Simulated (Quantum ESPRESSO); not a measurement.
# Zone-centre vibrations of KCl

Sylvite (KCl) in the cubic space group Fm3̄m; a = 6.075 Å. The modes were computed with LDA in Quantum ESPRESSO (a plane-wave cutoff of 1075 eV and 8 × 8 × 8 k-points), at the computed lattice constants. Each line is drawn with a width of 12 cm⁻¹, chosen for the plot; the lines are those of transverse modes, and the longitudinal ones of polar modes lie higher.

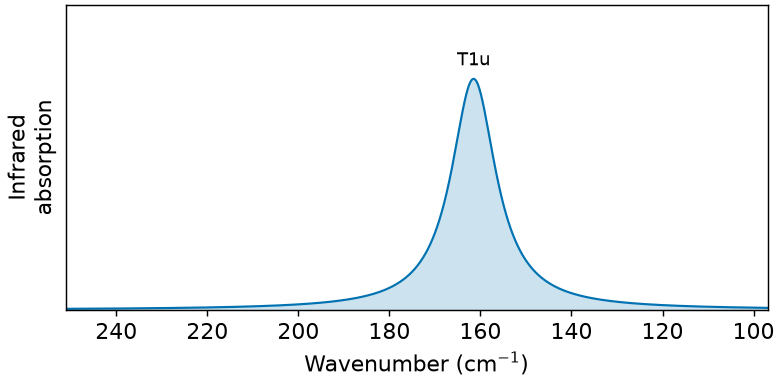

With two atoms in the primitive cell there are 3 optical modes. The two transverse ones lie at 161.5 cm⁻¹; the longitudinal one is lifted by its electric field.

Measured cost of this study's runs, whether or not they are used above (LDA, KCl, 2 atoms, k-mesh 8×8×8, cutoff 79 Ry), on shared hosts:

| program | run | hardware | wall time |
| --- | --- | --- | --- |
| Quantum ESPRESSO's pw.x | SCF | 4 MPI ranks of Arm Neoverse N1 | 17 s |
| Quantum ESPRESSO's ph.x | phonons by linear response | 4 MPI ranks of Arm Neoverse N1 | 4.9 min |
| Quantum ESPRESSO's dynmat.x | zone-centre modes, IR and Raman | 1 thread of Arm Neoverse N1 | 0.49 s |

Each time is that of one step. Some steps read the files of earlier runs, which need not all be listed here.

[This study's Quantum ESPRESSO runs used version 7.5.]
